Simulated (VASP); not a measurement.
# VO2 with LDA + U: from relaxation to properties, part 4 of 8

What structure and properties does LDA + U give VO2, and how near are they to the measured ones? The start is a cell from a database of measured crystal structures.

VASP 6.6.1; LDA, DFT+U (V d 4 eV), spin-polarised from a ferromagnetic start; plane waves and PAW (V_sv, O).

Still holding for the runs below: The magnetic state follows from one typed start and may not be the lowest.

So far, gap on the k-mesh (eV): step 2 (relaxing cell and atoms (LDA + U)) 1.06; step 3 (single point with fields (LDA + U)) 1.04.

## 4. Bands along the symmetry lines (LDA + U)

The mesh alone shows little of the dispersion and can miss band extrema, so KPOINTS_OPT adds a path through the symmetry points after the self-consistent cycle.

File INCAR:

```
SYSTEM = VO2
PREC = Accurate
ENCUT = 520
EDIFF = 1E-06
NELM = 100
ISMEAR = 0
SIGMA = 0.05
LREAL = .FALSE.
ALGO = Normal
GGA = CA
NBANDS = 84
ISPIN = 2
MAGMOM = 1.051 1.051 1.051 1.051 -0.041 -0.041 -0.041 -0.041 -0.04 -0.04 -0.04 -0.04
LDAU = .TRUE.
LDAUTYPE = 2
LDAUL = 2 -1
LDAUU = 4 0
LDAUJ = 0 0
LDAUPRINT = 1
LASPH = .TRUE.
LMAXMIX = 4
LORBIT = 11
LWAVE = .FALSE.
LCHARG = .FALSE.
KPAR = 8
```

File POSCAR:

```
VO2
1.0
    5.3424908931      0.0000000000      0.1480217490
    0.0000000000      4.4350195388      0.0000000000
   -2.1585484251      0.0000000000      4.8887732970
V O
4 8
Direct
    0.2500551738      0.9998796099      0.2499998730
    0.7499448262      0.4998796099      0.2500001270
    0.7499448262      0.0001203901      0.7500001270
    0.2500551738      0.5001203901      0.7499998730
    0.0997190749      0.7998236279      0.8999944217
    0.9002809251      0.2998236279      0.6000055783
    0.9002809251      0.2001763721      0.1000055783
    0.0997190749      0.7001763721      0.3999944217
    0.4002057609      0.2996336517      0.0997437883
    0.5997942391      0.7996336517      0.4002562117
    0.5997942391      0.7003663483      0.9002562117
    0.4002057609      0.2003663483      0.5997437883
```

File KPOINTS:

```
Automatic mesh
0
Gamma
4 5 4
0 0 0
```

File KPOINTS_OPT:

```
Line mode
12
Line-mode
Reciprocal
  0.00000000   0.00000000   0.00000000 GAMMA
  0.36271227   0.00000000   0.36271227 X

  0.36271227   0.00000000   0.36271227 X
  0.50000000   0.00000000   0.00000000 S

  0.50000000   0.00000000   0.00000000 S
  0.50000000   0.50000000   0.00000000 R

  0.50000000   0.50000000   0.00000000 R
  0.36271227   0.50000000   0.36271227 A

  0.36271227   0.50000000   0.36271227 A
  0.00000000   0.50000000   0.00000000 Z

  0.00000000   0.50000000   0.00000000 Z
  0.00000000   0.00000000   0.00000000 GAMMA

  0.00000000   0.00000000   0.00000000 GAMMA
  0.50000000   0.00000000  -0.50000000 Y

  0.50000000   0.00000000  -0.50000000 Y
  0.63728773   0.00000000  -0.36271227 X1

  0.63728773   0.00000000  -0.36271227 X1
  0.63728773   0.50000000  -0.36271227 A1

  0.63728773   0.50000000  -0.36271227 A1
  0.50000000   0.50000000  -0.50000000 T

  0.50000000   0.50000000  -0.50000000 T
  0.50000000   0.00000000  -0.50000000 Y

  0.00000000   0.50000000   0.00000000 Z
  0.50000000   0.50000000  -0.50000000 T
```

The projector-augmented-wave data sets are V_sv and O (LDA family, release 64).

The run is started by

```
$ mpirun -np 8 vasp_std
```

What it wrote:

```text
[banner, memory and clock lines left out]
running    8 mpi-ranks, on    1 nodes
 distrk:  each k-point on    1 cores,    8 groups
 distr:  one band on    1 cores,    1 groups

 POSCAR found type information on POSCAR V O
 POSCAR found :  2 types and      12 ions
 [... a notice as in an earlier step ...]

 LDA part: xc-table for (Slater(with rela. corr.)+CA(PZ))
 , standard interpolation
 POSCAR, INCAR and KPOINTS ok, starting setup
 FFT: planning ... GRIDC
 FFT: planning ... GRID_SOFT
 FFT: planning ... GRID
 WAVECAR not read
 entering main loop
       N       E                     dE             d eps       ncg     rms          rms(c)
DAV:   1     0.136673542158E+04    0.13667E+04   -0.53150E+04 10088   0.131E+03
DAV:   2    -0.200461587633E+02   -0.13868E+04   -0.12889E+04 10244   0.444E+02
DAV:   3    -0.132581876791E+03   -0.11254E+03   -0.10971E+03 11356   0.142E+02
DAV:   4    -0.134497493234E+03   -0.19156E+01   -0.19089E+01 11312   0.195E+01
DAV:   5    -0.134511457541E+03   -0.13964E-01   -0.13961E-01 11208   0.179E+00    0.670E+01
DAV:   6    -0.105203258751E+03    0.29308E+02   -0.92397E+01 12628   0.678E+01    0.308E+01
DAV:   7    -0.102818327148E+03    0.23849E+01   -0.45125E+01 10672   0.489E+01    0.295E+01
DAV:   8    -0.100975308310E+03    0.18430E+01   -0.43325E+00 10772   0.127E+01    0.118E+01
DAV:   9    -0.100663563734E+03    0.31174E+00   -0.77845E-01 11888   0.759E+00    0.298E+00
DAV:  10    -0.100751049239E+03   -0.87486E-01   -0.22177E-01 10840   0.253E+00    0.231E+00
DAV:  11    -0.100775055611E+03   -0.24006E-01   -0.26210E-02 11036   0.101E+00    0.640E-01
DAV:  12    -0.100775096442E+03   -0.40831E-04   -0.88016E-03 11172   0.676E-01    0.230E-01
DAV:  13    -0.100774954854E+03    0.14159E-03   -0.60825E-04 11072   0.140E-01    0.127E-01
DAV:  14    -0.100775002799E+03   -0.47945E-04   -0.28150E-04 11232   0.786E-02    0.389E-02
DAV:  15    -0.100775019269E+03   -0.16470E-04   -0.34023E-05 11272   0.246E-02    0.296E-02
DAV:  16    -0.100775025943E+03   -0.66738E-05   -0.15670E-05 10340   0.177E-02    0.132E-02
DAV:  17    -0.100775029826E+03   -0.38826E-05   -0.75821E-06  7852   0.849E-03    0.895E-03
DAV:  18    -0.100775034120E+03   -0.42943E-05   -0.15132E-05  7788   0.115E-02    0.831E-03
DAV:  19    -0.100775038781E+03   -0.46610E-05   -0.42704E-05 10228   0.206E-02    0.590E-03
DAV:  20    -0.100775040267E+03   -0.14861E-05   -0.13184E-05  8444   0.104E-02    0.292E-03
DAV:  21    -0.100775040837E+03   -0.57002E-06   -0.64399E-06  6864   0.634E-03
   1 F= -.10077504E+03 E0= -.10077504E+03  d E =-.782421E-33  mag=     4.0000
 Start KPOINTS_OPT (optional k-point list driver)
k-point batch [1-30\144]
       N       E                     dE             ncg
DAV:   1     0.228609339530E+04   -0.48144E+05    10112
DAV:   2    -0.376688205709E+05   -0.39955E+05    10328
DAV:   3    -0.406531160061E+05   -0.29843E+04    11328
DAV:   4    -0.407024732078E+05   -0.49357E+02    11472
DAV:   5    -0.407027829098E+05   -0.30970E+00    11428
DAV:   6    -0.407027869163E+05   -0.40065E-02    11380
DAV:   7    -0.407027870023E+05   -0.85931E-04    10880
DAV:   8    -0.407027870046E+05   -0.23175E-05     8020
DAV:   9    -0.407027870047E+05   -0.11471E-06     7188
[...]
k-point batch [121-144\144]
       N       E                     dE             ncg
DAV:   1     0.202975693050E+05   -0.62075E+05     8088
DAV:   2    -0.116056533466E+05   -0.31903E+05     8272
DAV:   3    -0.139884690407E+05   -0.23828E+04     9040
DAV:   4    -0.140289556341E+05   -0.40487E+02     9112
DAV:   5    -0.140291984361E+05   -0.24280E+00     9040
DAV:   6    -0.140292014985E+05   -0.30624E-02     8988
DAV:   7    -0.140292015654E+05   -0.66944E-04     8336
DAV:   8    -0.140292015673E+05   -0.18768E-05     6300
DAV:   9    -0.140292015674E+05   -0.88196E-07     5480
```

Wall time 3.1 min (8 MPI ranks of Intel Xeon 6975P-C (Granite Rapids), shared host); peak memory 6.4 GiB.

OUTCAR, selected parts (step 4):

```text
 Found     30 irreducible k-points:

   k-points           NKPTS =     30   k-points in BZ     NKDIM =     30   number of bands    NBANDS=     84

   NELECT =     100.0000    total number of electrons

atom =   1  type =  1  l = 2

 onsite density matrix

spin component  1

  0.4526 -0.1438  0.1530  0.1445  0.0328
 -0.1438  0.3161 -0.0227 -0.1323 -0.0636
  0.1530 -0.0227  0.3996  0.2500  0.0647
  0.1445 -0.1323  0.2500  0.5456  0.1283
  0.0328 -0.0636  0.0647  0.1283  0.2153

spin component  2

  0.2274 -0.0201 -0.0230 -0.0959 -0.0437
 -0.0201  0.2081  0.0888  0.0199 -0.0153
 -0.0230  0.0888  0.1731 -0.0169 -0.0219
 -0.0959  0.0199 -0.0169  0.1483  0.0150
 -0.0437 -0.0153 -0.0219  0.0150  0.1429

 occupancies and eigenvectors

  o =  0.0631  v =  0.0000  0.0000  0.0000  0.0000  0.0000 -0.4662  0.2951 -0.4772 -0.6519 -0.2072      0.0000  0.0000  0.0000  0.0000  0.0000  0.0000  0.0000  0.0000  0.0000  0.0000
  o =  0.1150  v =  0.0000  0.0000  0.0000  0.0000  0.0000 -0.3773 -0.5971  0.5541 -0.3049 -0.3181      0.0000  0.0000  0.0000  0.0000  0.0000  0.0000  0.0000  0.0000  0.0000  0.0000
  o =  0.1287  v =  0.0000  0.0000  0.0000  0.0000  0.0000 -0.0010  0.0023  0.2461 -0.4511  0.8579      0.0000  0.0000  0.0000  0.0000  0.0000  0.0000  0.0000  0.0000  0.0000  0.0000
  o =  0.1450  v =  0.3774  0.5974 -0.5535  0.3045  0.3187  0.0000  0.0000  0.0000  0.0000  0.0000      0.0000  0.0000  0.0000  0.0000  0.0000  0.0000  0.0000  0.0000  0.0000  0.0000
  o =  0.1662  v = -0.0014  0.0018  0.2466 -0.4513  0.8576  0.0000  0.0000  0.0000  0.0000  0.0000      0.0000  0.0000  0.0000  0.0000  0.0000  0.0000  0.0000  0.0000  0.0000  0.0000
  o =  0.2755  v =  0.0000  0.0000  0.0000  0.0000  0.0000  0.3771  0.5991  0.5531 -0.3022 -0.3187      0.0000  0.0000  0.0000  0.0000  0.0000  0.0000  0.0000  0.0000  0.0000  0.0000
  o =  0.3053  v =  0.3777  0.5984  0.5531 -0.3028 -0.3190  0.0000  0.0000  0.0000  0.0000  0.0000      0.0000  0.0000  0.0000  0.0000  0.0000  0.0000  0.0000  0.0000  0.0000  0.0000
  o =  0.3175  v =  0.0000  0.0000  0.0000  0.0000  0.0000 -0.7057  0.4444  0.3143  0.4328  0.1354      0.0000  0.0000  0.0000  0.0000  0.0000  0.0000  0.0000  0.0000  0.0000  0.0000
  o =  0.3848  v =  0.7115 -0.4489 -0.3085 -0.4238 -0.1322  0.0000  0.0000  0.0000  0.0000  0.0000      0.0000  0.0000  0.0000  0.0000  0.0000  0.0000  0.0000  0.0000  0.0000  0.0000
  o =  0.9279  v = -0.4567  0.2891 -0.4814 -0.6576 -0.2089  0.0000  0.0000  0.0000  0.0000  0.0000      0.0000  0.0000  0.0000  0.0000  0.0000  0.0000  0.0000  0.0000  0.0000  0.0000

atom =   2  type =  1  l = 2

 onsite density matrix

spin component  1

  0.4526 -0.1438 -0.1530 -0.1445 -0.0328
 -0.1438  0.3161  0.0227  0.1323  0.0636
 -0.1530  0.0227  0.3996  0.2500  0.0647
 -0.1445  0.1323  0.2500  0.5456  0.1283
 -0.0328  0.0636  0.0647  0.1283  0.2153

spin component  2

  0.2274 -0.0201  0.0230  0.0959  0.0437
 -0.0201  0.2081 -0.0888 -0.0199  0.0153
  0.0230 -0.0888  0.1731 -0.0169 -0.0219
  0.0959 -0.0199 -0.0169  0.1483  0.0150
  0.0437  0.0153 -0.0219  0.0150  0.1429

 occupancies and eigenvectors

  o =  0.0631  v =  0.0000  0.0000  0.0000  0.0000  0.0000 -0.4662  0.2951  0.4772  0.6519  0.2072      0.0000  0.0000  0.0000  0.0000  0.0000  0.0000  0.0000  0.0000  0.0000  0.0000
  o =  0.1150  v =  0.0000  0.0000  0.0000  0.0000  0.0000 -0.3773 -0.5971 -0.5541  0.3049  0.3181      0.0000  0.0000  0.0000  0.0000  0.0000  0.0000  0.0000  0.0000  0.0000  0.0000
  o =  0.1287  v =  0.0000  0.0000  0.0000  0.0000  0.0000  0.0010 -0.0023  0.2461 -0.4511  0.8579      0.0000  0.0000  0.0000  0.0000  0.0000  0.0000  0.0000  0.0000  0.0000  0.0000
  o =  0.1450  v =  0.3774  0.5974  0.5535 -0.3045 -0.3187  0.0000  0.0000  0.0000  0.0000  0.0000      0.0000  0.0000  0.0000  0.0000  0.0000  0.0000  0.0000  0.0000  0.0000  0.0000
  o =  0.1662  v =  0.0014 -0.0018  0.2466 -0.4513  0.8576  0.0000  0.0000  0.0000  0.0000  0.0000      0.0000  0.0000  0.0000  0.0000  0.0000  0.0000  0.0000  0.0000  0.0000  0.0000
  o =  0.2755  v =  0.0000  0.0000  0.0000  0.0000  0.0000  0.3771  0.5991 -0.5531  0.3022  0.3187      0.0000  0.0000  0.0000  0.0000  0.0000  0.0000  0.0000  0.0000  0.0000  0.0000
  o =  0.3053  v =  0.3777  0.5984 -0.5531  0.3028  0.3190  0.0000  0.0000  0.0000  0.0000  0.0000      0.0000  0.0000  0.0000  0.0000  0.0000  0.0000  0.0000  0.0000  0.0000  0.0000
  o =  0.3175  v =  0.0000  0.0000  0.0000  0.0000  0.0000 -0.7057  0.4444 -0.3143 -0.4328 -0.1354      0.0000  0.0000  0.0000  0.0000  0.0000  0.0000  0.0000  0.0000  0.0000  0.0000
  o =  0.3848  v =  0.7115 -0.4489  0.3085  0.4238  0.1322  0.0000  0.0000  0.0000  0.0000  0.0000      0.0000  0.0000  0.0000  0.0000  0.0000  0.0000  0.0000  0.0000  0.0000  0.0000
  o =  0.9279  v = -0.4567  0.2891  0.4814  0.6576  0.2089  0.0000  0.0000  0.0000  0.0000  0.0000      0.0000  0.0000  0.0000  0.0000  0.0000  0.0000  0.0000  0.0000  0.0000  0.0000

atom =   3  type =  1  l = 2

 onsite density matrix

spin component  1

spin component  2

 occupancies and eigenvectors

atom =   4  type =  1  l = 2

 onsite density matrix

spin component  1

spin component  2

 occupancies and eigenvectors

 E-fermi :   5.5996

 spin component 1
 k-point     1 :       0.0000    0.0000    0.0000
  band No.  band energies     occupation
    ...
     48       4.4943      1.00000
     49       4.4944      1.00000
     50       4.5707      1.00000
     51       4.5714      1.00000
     52       5.1397      1.00000
     53       6.2268      0.00000
     54       6.2271      0.00000
     55       6.5330      0.00000
     56       6.6346      0.00000
     57       6.6358      0.00000
    ...

 k-point     2 :       0.2500    0.0000    0.0000
  band No.  band energies     occupation
    ...
     48       4.6415      1.00000
     49       4.7127      1.00000
     50       4.7900      1.00000
     51       4.8492      1.00000
     52       4.9033      1.00000
     53       6.3704      0.00000
     54       6.5395      0.00000
     55       6.7813      0.00000
     56       6.9202      0.00000
     57       7.0671      0.00000
    ...

 k-point     3 :       0.5000    0.0000    0.0000
  band No.  band energies     occupation
    ...
     48       4.4080      1.00000
     49       4.8563      1.00000
     50       4.8571      1.00000
     51       5.1027      1.00000
     52       5.1069      1.00000
     53       6.5146      0.00000
     54       6.5168      0.00000
     55       7.1715      0.00000
     56       7.1727      0.00000
     57       7.7098      0.00000
    ...

 k-point     4 :       0.0000    0.2000    0.0000
  band No.  band energies     occupation
    ...
     48       4.3170      1.00000
     49       4.5014      1.00000
     50       4.5014      1.00000
     51       4.6948      1.00000
     52       4.9575      1.00000
     53       6.4322      0.00000
     54       6.4323      0.00000
     55       6.8307      0.00000
     56       6.8565      0.00000
     57       6.9523      0.00000
    ...

  Total        0.0408049     -0.0261642      0.0768423      0.0000000      0.0000000      0.0562329
  in kB        0.5575744     -0.3575188      1.0500047      0.0000000      0.0000000      0.7683893
  external PRESSURE =       0.4166868 kB  Pullay stress =       0.0000000 kB

 POSITION                                       TOTAL-FORCE (eV/Angst)
 -----------------------------------------------------------------------------------
      0.79628      4.43449      1.25921        -0.005508      0.002213     -0.001601
      3.46694      2.21698      1.33320         0.005508      0.002213      0.001601
      2.38766      0.00053      3.77759         0.005508     -0.002213      0.001601
     -0.28299      2.21804      3.70359        -0.005508     -0.002213     -0.001601
     -1.40993      3.54723      4.41463         0.005117     -0.000659      0.004934
      3.51460      1.32972      3.06655        -0.005117     -0.000659     -0.004934
      4.59388      0.88779      0.62217        -0.005117      0.000659     -0.004934
     -0.33066      3.10530      1.97024         0.005117      0.000659      0.004934
      1.92279      1.32888      0.54686        -0.002839      0.002867     -0.000625
      2.34042      3.54639      2.04554         0.002839      0.002867      0.000625
      1.26115      3.10614      4.48993         0.002839     -0.002867      0.000625
      0.84352      0.88863      2.99125        -0.002839     -0.002867     -0.000625
 -----------------------------------------------------------------------------------
    total drift:                                0.000000      0.000000      0.000000

  FREE ENERGIE OF THE ION-ELECTRON SYSTEM (eV)
  ---------------------------------------------------
  free  energy   TOTEN  =      -100.7750408369 eV

  energy  without entropy=     -100.7750408369  energy(sigma->0) =     -100.77504084

[... 10 parts as in an earlier step ...]

[... 9 further parts left out ...]
```

Within 0.02 Å the cell has space group P4_2/mnm; at a tight tolerance a small distortion makes it P2_1/c.

Numbers from this step:

```yaml
scf_cycles: 21
bands: 84
fermi_energy: 5.600 eV
pressure: 0.04167 GPa
least_gap_on_mesh_and_path: 1.042 eV
least_direct_gap_on_mesh_and_path: 1.087 eV
valence_top_at_k: 0.5, 0.1818, 0
```

Spin up. Electronic bands along the path, in eV, zero at the valence-band top; v1 is the highest filled band, c1 the lowest empty one:

```tsv
point	v4	v3	v2	v1	c1	c2	c3	c4
Γ	-0.69	-0.61	-0.61	-0.05	1.04	1.04	1.35	1.45
X	-0.76	-0.43	-0.16	-0.16	1.79	2.04	2.04	2.62
S	-0.33	-0.33	-0.08	-0.08	1.33	1.33	1.99	1.99
R	-0.29	-0.29	-0.29	-0.29	1.75	1.75	1.76	1.76
A	-0.85	-0.85	-0.35	-0.35	1.31	1.31	1.65	1.65
Z	-0.68	-0.68	-0.50	-0.50	1.91	1.91	2.17	2.17
Γ	-0.69	-0.61	-0.61	-0.05	1.04	1.04	1.35	1.45
Y	-0.68	-0.68	-0.50	-0.50	2.17	2.17	2.32	2.32
X1	-0.76	-0.43	-0.16	-0.16	1.79	2.04	2.04	2.62
A1	-0.85	-0.85	-0.35	-0.35	1.31	1.31	1.65	1.65
T	-1.26	-1.26	-0.69	-0.69	1.04	1.04	1.48	1.48
Y	-0.68	-0.68	-0.50	-0.50	2.17	2.17	2.32	2.32
jump to Z	-0.68	-0.68	-0.50	-0.50	1.91	1.91	2.17	2.17
T	-1.26	-1.26	-0.69	-0.69	1.04	1.04	1.48	1.48
```

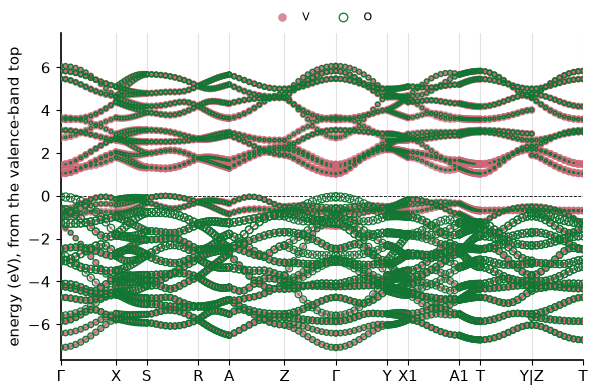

Electronic bands along the path; dots are coloured as in the legend, and their area grows with the weight.

Spin down. Electronic bands along the path, in eV, zero at the valence-band top; v1 is the highest filled band, c1 the lowest empty one:

```tsv
point	v4	v3	v2	v1	c1	c2	c3	c4
Γ	-1.04	-0.67	-0.67	-0.14	1.79	1.79	2.16	2.23
X	-1.82	-1.77	-0.89	-0.89	2.50	2.68	2.68	3.20
S	-1.48	-1.48	-0.85	-0.84	2.07	2.07	2.66	2.66
R	-1.28	-1.28	-1.28	-1.28	2.44	2.44	2.44	2.44
A	-1.76	-1.76	-1.30	-1.30	2.03	2.03	2.39	2.39
Z	-0.96	-0.96	-0.82	-0.82	2.58	2.58	2.88	2.88
Γ	-1.04	-0.67	-0.67	-0.14	1.79	1.79	2.16	2.23
Y	-1.72	-1.72	-0.96	-0.96	2.88	2.88	3.01	3.01
X1	-1.82	-1.77	-0.89	-0.89	2.50	2.68	2.68	3.20
A1	-1.76	-1.76	-1.30	-1.30	2.03	2.03	2.39	2.39
T	-1.51	-1.51	-1.33	-1.33	1.80	1.80	2.26	2.26
Y	-1.72	-1.72	-0.96	-0.96	2.88	2.88	3.01	3.01
jump to Z	-0.96	-0.96	-0.82	-0.82	2.58	2.58	2.88	2.88
T	-1.51	-1.51	-1.33	-1.33	1.80	1.80	2.26	2.26
```

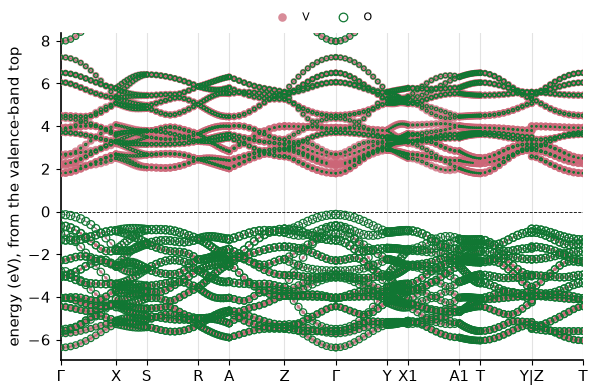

Electronic bands along the path; dots are coloured as in the legend, and their area grows with the weight.

The path finds the gap of the mesh within 0.02 eV, so the mesh comes close to both band edges.

(Part 4 of 8 ends here.)

[Lines on the potential files, build, host, timing and source positions are cut from VASP's logs without a mark.]

[Logs are printed without paths, hosts, clocks, repeated set-up lines and the standing remarks that a program may print on its own settings, such as how far it seeks lower states.]

[Hosts, paths, dates, database ids (printed as entryN), source tags and the programs' standing remarks are cut or masked in the printed files.]

[A measured line is paired with the nearest computed mode of its activity, which favours agreement.]

[In band tables of VASP the shares of atoms and orbitals are scaled to a sum of 1 inside the atoms' spheres.]
